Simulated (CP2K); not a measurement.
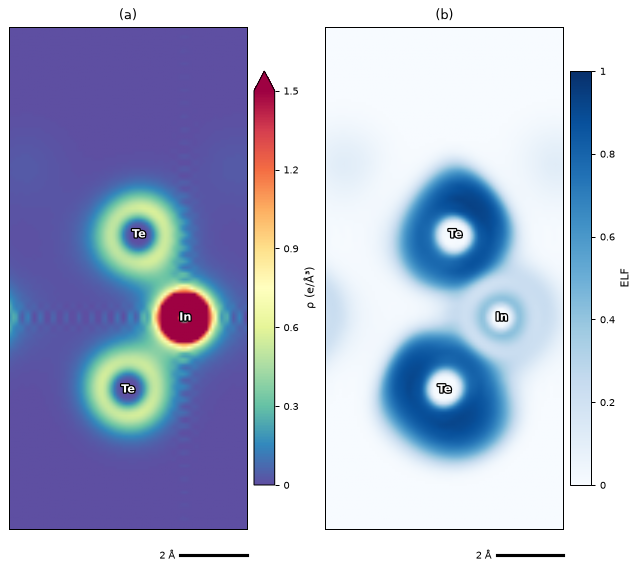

InTe₂ (slab). (a) valence electron density; (b) electron localisation function on the (100) plane of the calculation cell, a cut from vacuum to vacuum.

Not relaxed (largest force 0.4 eV/Å).

Level of theory: CP2K 2026.2, Kohn-Sham DFT of a periodic cell, PBE, GTH-PBE with UZH-TZVP basis.

In a pseudopotential calculation such maps are meaningful between the atoms, not at the nuclei.

> Interpret the plot.

- The section cuts through Te and In sites.
- In–Te (2.76 Å): ρ at the midpoint is about 0.38 e/Å³; the ELF is about 0.65 at the midpoint.
- In–Te (2.86 Å): the density is about 0.33 e/Å³ at the midpoint; the ELF is about 0.65 at the midpoint.
- The density dies away to nearly zero in the vacuum.
- The ELF also peaks beside Te, away from the bonds: lone-pair regions.

Time and hardware: the CP2K run behind this needed 44 s (wall time) on 2 MPI ranks of Arm Neoverse V1. Command: `OMP_NUM_THREADS=1 mpirun -n 2 cp2k.psmp -i inte2_workfunction.inp -o inte2_workfunction.out`. The host was shared with other jobs.
